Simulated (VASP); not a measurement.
# Electronic density of states of VPO₅

VPO₅, monoclinic, space group Cc (No. 9), with a = 7.235 Å, b = 6.903 Å, c = 7.182 Å and β = 118.3°. Calculated in VASP with the PBEsol+U functional (9 × 9 × 6 k-points). An effective U acts on V d (4 eV). The curves are smoothed (Gaussian, σ = 0.1 eV). Projections count the spheres around the atoms, so they don't add up to the total; percentages are shares of the projected part. Zero is the top of the valence band.

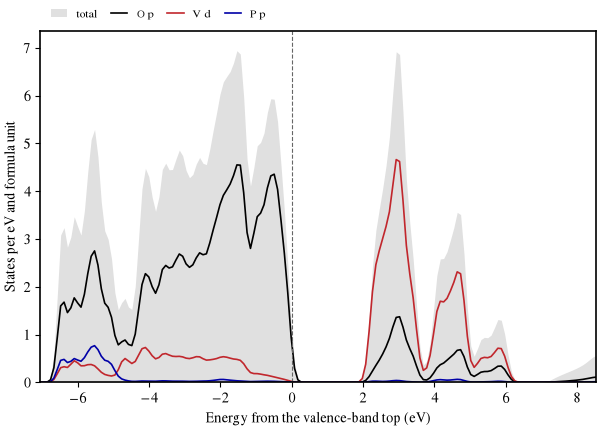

**Where in the plot is the highest peak of filled states, and what makes it?** Near −1.5 eV; mostly O p (88 %).

**What are the lowest empty states made of?** Mostly V d (78 %) with O p (20 %), counted over 1.5 eV from the edge.

**Read off the gap.** About 2.1 eV.

The run (VASP, SCF and DOS, PBEsol+U+D3(BJ), spin-polarised, VPO5, 14 atoms, k-mesh 9×9×6, cutoff 520 eV) took 8.1 min on 8 MPI ranks of AMD EPYC 9R14 (Zen 4), shared host.
